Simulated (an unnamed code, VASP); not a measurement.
# Y2Ti2S2O5 in two plane-wave programs

Wanted: the spread between two codes on one cell, functional and k mesh. Valence electrons are named where the data sets of a main pair hold unlike numbers.

Calculated with the unnamed code; plane waves, with VASP 6.6.1 beside it; band structure at LDA.

## Step 1: The structure

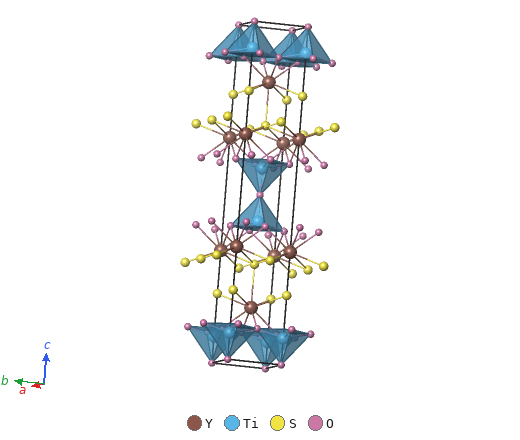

Start, viewed from a free direction; yttrium brown, titanium blue, sulfur yellow, oxygen pink. This picture shows the conventional cell, with its axes. Some periodic images of atoms are drawn too.

Coordinates:

```cif
data_structure
_symmetry_space_group_name_H-M 'P 1'
_symmetry_Int_Tables_number 1
_cell_length_a 11.8532
_cell_length_b 11.8532
_cell_length_c 11.8532
_cell_angle_alpha 161.572
_cell_angle_beta 161.572
_cell_angle_gamma 26.176
_cell_volume 166.36
loop_
_atom_site_label
_atom_site_type_symbol
_atom_site_fract_x
_atom_site_fract_y
_atom_site_fract_z
_atom_site_occupancy
Y1 Y 0.33330 0.33330 0.00000 1
Y2 Y 0.66670 0.66670 0.00000 1
Ti3 Ti 0.07851 0.07851 0.00000 1
Ti4 Ti 0.92149 0.92149 0.00000 1
S5 S 0.20525 0.20525 0.00000 1
S6 S 0.79475 0.79475 0.00000 1
O7 O 0.09920 0.59920 0.50000 1
O8 O 0.40081 0.90080 0.50000 1
O9 O 0.59920 0.09920 0.50000 1
O10 O 0.90080 0.40081 0.50000 1
O11 O 0.00000 0.00000 0.00000 1
```

## Step 2: VASP: band structure, LDA

Levels along a path test the potential and the projectors away from the mesh points.

Lines of VASP's logs that name or quote its potential files are left out.

The input, INCAR:

```
SYSTEM = Y2Ti2S2O5
PREC = Accurate
ENCUT = 460
EDIFF = 1E-06
NELM = 100
ISMEAR = 0
SIGMA = 0.03
LREAL = .FALSE.
ALGO = Normal
GGA = CA
NBANDS = 70
LORBIT = 11
LWAVE = .FALSE.
LCHARG = .FALSE.
KPAR = 8
```

The input, POSCAR:

```
Y2Ti2S2O5
1.0
   -1.8980020000      1.8980020000     11.5453300000
    1.8980020000     -1.8980020000     11.5453300000
    1.8980020000      1.8980020000    -11.5453300000
Y Ti S O
2 2 2 5
Direct
    0.3333020000      0.3333020000      0.0000000000
    0.6666980000      0.6666980000      0.0000000000
    0.0785070000      0.0785070000      0.0000000000
    0.9214930000      0.9214930000      0.0000000000
    0.2052480000      0.2052480000      0.0000000000
    0.7947520000      0.7947520000      0.0000000000
    0.0991950000      0.5991950000      0.5000000000
    0.4008050000      0.9008050000      0.5000000000
    0.5991950000      0.0991950000      0.5000000000
    0.9008050000      0.4008050000      0.5000000000
    0.0000000000      0.0000000000      0.0000000000
```

The input, KPOINTS:

```
Automatic mesh
0
Gamma
8 8 8
0 0 0
```

The input, KPOINTS_OPT:

```
Line mode
8
Line-mode
Reciprocal
  0.00000000   0.00000000   0.00000000 GAMMA
 -0.50000000   0.50000000   0.00000000 X

 -0.50000000   0.50000000   0.00000000 X
 -0.50000000   0.50000000  -0.01351296 Y

 -0.50000000   0.50000000  -0.01351296 Y
 -0.25675648   0.25675648  -0.25675648 S

 -0.25675648   0.25675648  -0.25675648 S
  0.00000000   0.00000000   0.00000000 GAMMA

  0.00000000   0.00000000   0.00000000 GAMMA
  0.50000000   0.50000000  -0.50000000 Z

  0.50000000   0.50000000  -0.50000000 Z
  0.25675648   0.74324352  -0.74324352 S1

  0.25675648   0.74324352  -0.74324352 S1
  0.00000000   0.50000000  -0.50000000 N

  0.00000000   0.50000000  -0.50000000 N
 -0.25000000   0.75000000  -0.25000000 P

 -0.25000000   0.75000000  -0.25000000 P
  0.01351296   0.98648704  -0.50000000 Y1

  0.01351296   0.98648704  -0.50000000 Y1
  0.50000000   0.50000000  -0.50000000 Z

 -0.50000000   0.50000000   0.00000000 X
 -0.25000000   0.75000000  -0.25000000 P
```

PAW data sets: Y_sv, Ti_sv, S and O (LDA family, release 64).

On the command line:

```console
$ mpirun -np 8 vasp_std
```

Numbers of over 12 decimals in the logs are rounded to 6 here.

Log:

```text
[banner, memory and clock lines left out]
running    8 mpi-ranks, on    1 nodes
 distrk:  each k-point on    1 cores,    8 groups
 distr:  one band on    1 cores,    1 groups

 POSCAR found type information on POSCAR Y TiS O
 POSCAR found :  4 types and      11 ions
|                                                                             |
|           W    W    AA    RRRRR   N    N  II  N    N   GGGG   !!!           |
|           W    W   A  A   R    R  NN   N  II  NN   N  G    G  !!!           |
|           W    W  A    A  R    R  N N  N  II  N N  N  G       !!!           |
|           W WW W  AAAAAA  RRRRR   N  N N  II  N  N N  G  GGG   !            |
|           WW  WW  A    A  R   R   N   NN  II  N   NN  G    G                |
|           W    W  A    A  R    R  N    N  II  N    N   GGGG   !!!           |
|                                                                             |
|     For optimal performance we recommend to set                             |
|       NCORE = 2 up to number-of-cores-per-socket                            |
|     NCORE specifies how many cores store one orbital (NPAR=cpu/NCORE).      |
|     This setting can greatly improve the performance of VASP for DFT.       |
|     The default, NCORE=1 might be grossly inefficient on modern             |
|     multi-core architectures or massively parallel machines. Do your        |
|     Unfortunately you need to use the default for GW and RPA                |
|     calculations (for HF NCORE is supported but not extensively tested      |
|     yet).                                                                   |
|                                                                             |

 LDA part: xc-table for (Slater(with rela. corr.)+CA(PZ))
 , standard interpolation
 POSCAR, INCAR and KPOINTS ok, starting setup
 FFT: planning ... GRIDC
 FFT: planning ... GRID_SOFT
 FFT: planning ... GRID
 WAVECAR not read
 entering main loop
       N       E                     dE             d eps       ncg     rms          rms(c)
DAV:   1     0.844328479865E+03    0.84433E+03   -0.38685E+04  8260   0.121E+03
DAV:   2    -0.319848719988E+01   -0.84753E+03   -0.78554E+03  8740   0.365E+02
DAV:   3    -0.114013136589E+03   -0.11081E+03   -0.10848E+03 10324   0.130E+02
DAV:   4    -0.123144569678E+03   -0.91314E+01   -0.90780E+01 12936   0.323E+01
DAV:   5    -0.123538002546E+03   -0.39343E+00   -0.39299E+00 11256   0.566E+00    0.496E+01
DAV:   6    -0.103053664907E+03    0.20484E+02   -0.61609E+01 11084   0.532E+01    0.338E+01
DAV:   7    -0.102777337821E+03    0.27633E+00   -0.17663E+01 10354   0.250E+01    0.271E+01
DAV:   8    -0.102880986844E+03   -0.10365E+00   -0.56372E+00 10912   0.175E+01    0.972E+00
DAV:   9    -0.102046176116E+03    0.83481E+00   -0.55427E+00 10392   0.123E+01    0.195E+00
DAV:  10    -0.101995477837E+03    0.50698E-01   -0.22866E-01  9628   0.260E+00    0.114E+00
DAV:  11    -0.101989837800E+03    0.56400E-02   -0.35799E-02  9968   0.106E+00    0.463E-01
DAV:  12    -0.101988779547E+03    0.10583E-02   -0.88795E-03 11274   0.528E-01    0.294E-01
DAV:  13    -0.101988675996E+03    0.10355E-03   -0.15712E-03 10686   0.177E-01    0.159E-01
DAV:  14    -0.101988710915E+03   -0.34919E-04   -0.53918E-04  9742   0.986E-02    0.588E-02
DAV:  15    -0.101988693020E+03    0.17895E-04   -0.10096E-04 11430   0.535E-02    0.345E-02
DAV:  16    -0.101988697676E+03   -0.46561E-05   -0.28735E-05  9784   0.222E-02    0.142E-02
DAV:  17    -0.101988697226E+03    0.44975E-06   -0.58630E-06  9022   0.110E-02
   1 F= -.10198870E+03 E0= -.10198870E+03  d E =-.314921E-32
 Start KPOINTS_OPT (optional k-point list driver)
k-point batch [1-59\88]
       N       E                     dE             ncg
DAV:   1    -0.996157717522E+04   -0.11158E+06     8268
DAV:   2    -0.567334634911E+05   -0.46772E+05     8724
DAV:   3    -0.627865082474E+05   -0.60530E+04    10348
DAV:   4    -0.633922970504E+05   -0.60579E+03    12504
DAV:   5    -0.634204968290E+05   -0.28200E+02    10954
DAV:   6    -0.634210947463E+05   -0.59792E+00    11810
DAV:   7    -0.634211116973E+05   -0.16951E-01    11072
DAV:   8    -0.634211118900E+05   -0.19277E-03    11306
DAV:   9    -0.634211118937E+05   -0.36396E-05     7632
DAV:  10    -0.634211118941E+05   -0.41308E-06     5970
k-point batch [60-88\88]
       N       E                     dE             ncg
DAV:   1     0.302105973458E+05   -0.80796E+05     4060
DAV:   2     0.710329754818E+04   -0.23107E+05     4292
DAV:   3     0.406933759845E+04   -0.30340E+04     5288
DAV:   4     0.378970104688E+04   -0.27964E+03     6000
DAV:   5     0.377679242941E+04   -0.12909E+02     5492
DAV:   6     0.377652461993E+04   -0.26781E+00     5752
DAV:   7     0.377651840916E+04   -0.62108E-02     5476
DAV:   8     0.377651832169E+04   -0.87466E-04     5568
DAV:   9     0.377651832043E+04   -0.12657E-05     3668
DAV:  10     0.377651832023E+04   -0.19417E-06     3160
```

From OUTCAR (step 2):

```text
ion  position               nearest neighbor table
   1  0.333  0.333  0.000-  10 2.46   8 2.46   8 2.46  10 2.46   6 2.83   6 2.83   6 2.83   6 2.83
                             5 2.96   4 3.37   4 3.37   4 3.37   4 3.37
   2  0.667  0.667  0.000-   7 2.46   9 2.46   9 2.46   7 2.46   5 2.83   5 2.83   5 2.83   5 2.83
                             6 2.96   3 3.37   3 3.37   3 3.37   3 3.37
   3  0.079  0.079  0.000-  11 1.81   7 1.96   9 1.96   7 1.96   9 1.96   2 3.37   2 3.37   2 3.37
                             2 3.37
   4  0.921  0.921  0.000-  11 1.81  10 1.96   8 1.96  10 1.96   8 1.96   1 3.37   1 3.37   1 3.37
                             1 3.37
   5  0.205  0.205  0.000-   2 2.83   2 2.83   2 2.83   2 2.83   1 2.96
   6  0.795  0.795  0.000-   1 2.83   1 2.83   1 2.83   1 2.83   2 2.96
   7  0.099  0.599  0.500-   3 1.96   3 1.96   2 2.46   2 2.46
   8  0.401  0.901  0.500-   4 1.96   4 1.96   1 2.46   1 2.46
   9  0.599  0.099  0.500-   3 1.96   3 1.96   2 2.46   2 2.46
  10  0.901  0.401  0.500-   4 1.96   4 1.96   1 2.46   1 2.46
  11  0.000  0.000  0.000-   3 1.81   4 1.81

  LATTYP: Found a body centered tetragonal cell.
 ALAT       =     3.7960040000
 C/A-ratio  =     6.0828861087

 Subroutine GETGRP returns: Found 16 space group operations
 (whereof 16 operations were pure point group operations)

The static configuration has the point symmetry D_4h.

 Found     59 irreducible k-points:

   k-points           NKPTS =     59   k-points in BZ     NKDIM =     59   number of bands    NBANDS=     70

   dimension x,y,z NGX =    84 NGY =   84 NGZ =   84
   dimension x,y,z NGXF=   168 NGYF=  168 NGZF=  168

   ENCUT  =  460.0 eV  33.81 Ry    5.81 a.u.  20.73 20.73 20.73*2*pi/ulx,y,z

   NELECT =      88.0000    total number of electrons

 k-points in reciprocal lattice and weights: Automatic mesh
   0.00000000  0.00000000  0.00000000       0.002
   0.12500000 -0.00000000  0.00000000       0.016
   0.25000000 -0.00000000  0.00000000       0.016
   0.37500000 -0.00000000  0.00000000       0.016
   0.50000000 -0.00000000  0.00000000       0.008
   0.12500000  0.12500000  0.00000000       0.016
   0.25000000  0.12500000  0.00000000       0.031
   0.37500000  0.12500000  0.00000000       0.031
   0.50000000  0.12500000  0.00000000       0.031
[...]
-0.37500000 -0.37500000  0.37500000       0.004
   0.50000000  0.50000000  0.50000000       0.002

 average (electrostatic) potential at core
       1 -35.5669       2 -35.5669       3 -78.0377       4 -78.0377       5 -86.4049
       6 -86.4049       7 -72.1260       8 -72.1260       9 -72.1260      10 -72.1260
      11 -72.5557

 E-fermi :   4.1494

 k-point     1 :       0.0000    0.0000    0.0000
  band No.  band energies     occupation
    ...
     40       2.6197      2.00000
     41       2.6197      2.00000
     42       3.5760      2.00000
     43       3.9034      2.00000
     44       3.9034      2.00000
     45       4.5802      0.00000
     46       4.6045      0.00000
     47       5.8390      0.00000
     48       5.8390      0.00000
     49       6.1877      0.00000
    ...

 k-point     2 :       0.1250   -0.0000    0.0000
  band No.  band energies     occupation
    ...
     40       2.1744      2.00000
     41       2.5646      2.00000
     42       3.4794      2.00000
     43       3.6744      2.00000
     44       3.7081      2.00000
     45       4.8491      0.00000
     46       4.8673      0.00000
     47       5.5109      0.00000
     48       5.8465      0.00000
     49       6.5323      0.00000
    ...

 k-point     3 :       0.2500   -0.0000    0.0000
  band No.  band energies     occupation
    ...
     40       1.8358      2.00000
     41       2.4678      2.00000
     42       3.0457      2.00000
     43       3.2115      2.00000
     44       3.6057      2.00000
     45       5.2360      0.00000
     46       5.3832      0.00000
     47       5.4009      0.00000
     48       5.8661      0.00000
     49       6.1818      0.00000
    ...

  Total       -9.8429983     -9.8429983     -9.5164699      0.0000000      0.0000000      0.0000000
  in kB      -94.7934479    -94.7934479    -91.6488010      0.0000000      0.0000000      0.0000000
  external PRESSURE =     -93.7452323 kB  Pullay stress =       0.0000000 kB

  energy-cutoff  :      460.00
  volume of cell :      166.36
      direct lattice vectors                 reciprocal lattice vectors
    -1.898002000  1.898002000 11.545330000     0.000000000  0.263434917  0.043307554
     1.898002000 -1.898002000 11.545330000     0.263434917  0.000000000  0.043307554
     1.898002000  1.898002000-11.545330000     0.263434917  0.263434917  0.000000000

 POSITION                                       TOTAL-FORCE (eV/Angst)
 -----------------------------------------------------------------------------------
      0.00000      0.00000      7.69616        -0.000000     -0.000000      0.410661
      0.00000      0.00000     15.39450         0.000000      0.000000     -0.410661
      0.00000      0.00000      1.81278         0.000000      0.000000     -0.016255
      0.00000      0.00000     21.27788        -0.000000     -0.000000      0.016255
      0.00000      0.00000      4.73931         0.000000      0.000000     -0.134572
      0.00000      0.00000     18.35135        -0.000000     -0.000000      0.134572
      1.89800     -0.00000      2.29048         0.000000     -0.000000      0.180900
      1.89800      0.00000      9.25485         0.000000     -0.000000     -0.180900
     -0.00000      1.89800      2.29048        -0.000000      0.000000      0.180900
      0.00000      1.89800      9.25485        -0.000000      0.000000     -0.180900
      0.00000      0.00000      0.00000        -0.000000     -0.000000     -0.000000
 -----------------------------------------------------------------------------------
    total drift:                               -0.000000     -0.000000     -0.000000

  FREE ENERGIE OF THE ION-ELECTRON SYSTEM (eV)
  ---------------------------------------------------
  free  energy   TOTEN  =      -101.9886972263 eV

  energy  without entropy=     -101.9886972263  energy(sigma->0) =     -101.98869723

 total charge
# of ion       s       p       d       f       tot
--------------------------------------------------
    1        2.157   6.373   0.916   0.091   9.538
    2        2.157   6.373   0.916   0.091   9.538
    3        2.228   6.278   1.802   0.000  10.308
    4        2.228   6.278   1.802   0.000  10.308
    5        1.322   2.451   0.000   0.000   3.773
    6        1.322   2.451   0.000   0.000   3.773
    7        1.561   3.468   0.000   0.000   5.029
    8        1.561   3.468   0.000   0.000   5.029
    9        1.561   3.468   0.000   0.000   5.029
   10        1.561   3.468   0.000   0.000   5.029
   11        1.577   3.447   0.000   0.000   5.025
--------------------------------------------------
tot         19.235  47.525   5.437   0.182  72.378

[... 3 further parts left out ...]
```

This run has no spin polarisation, so a moment on Ti, if there is one, isn't seen.

(Part 1 of 2 ends here.)

[Lines on the potential files, build, host, timing and source positions are cut from VASP's logs without a mark.]

[Logs are printed without paths, hosts, clocks, repeated set-up lines and the standing remarks that a program may print on its own settings, such as how far it seeks lower states.]

[Hosts, paths, dates, database ids (printed as entryN), source tags and the programs' standing remarks are cut or masked in the printed files.]
